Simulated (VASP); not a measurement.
# The crystal structure of Mg

Magnesium (Mg) (space group P6₃/mmc, No. 194), with a = 3.163 Å and c = 5.213 Å. The picture shows the structure after relaxing cell and atoms with PBEsol in VASP.

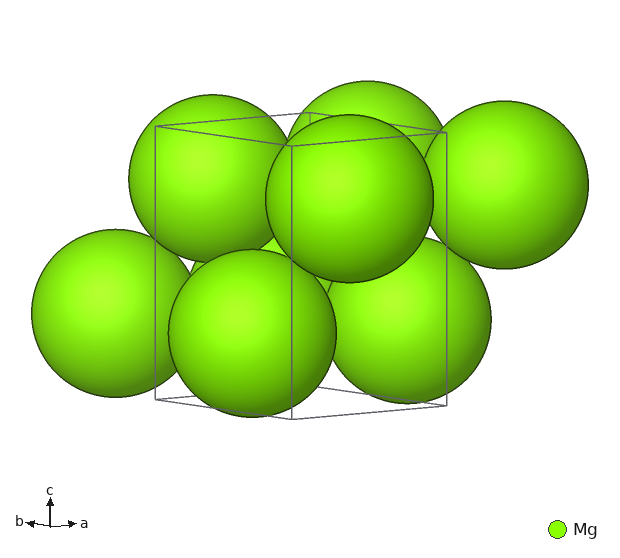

Balls are drawn so that nearest neighbours touch.

Each Mg has twelve Mg neighbours, 3.16–3.18 Å away, at the corners of an anticuboctahedron.

With 2 formula units in a cell of 45.2 Å³ the density is 1.79 g/cm³.

Run time: 2.2 s on 2 MPI ranks of Intel Xeon 6975P-C (Granite Rapids), shared host (VASP, cell relaxation, PBEsol, Mg, 2 atoms, k-mesh 10×10×6, cutoff 200 eV).
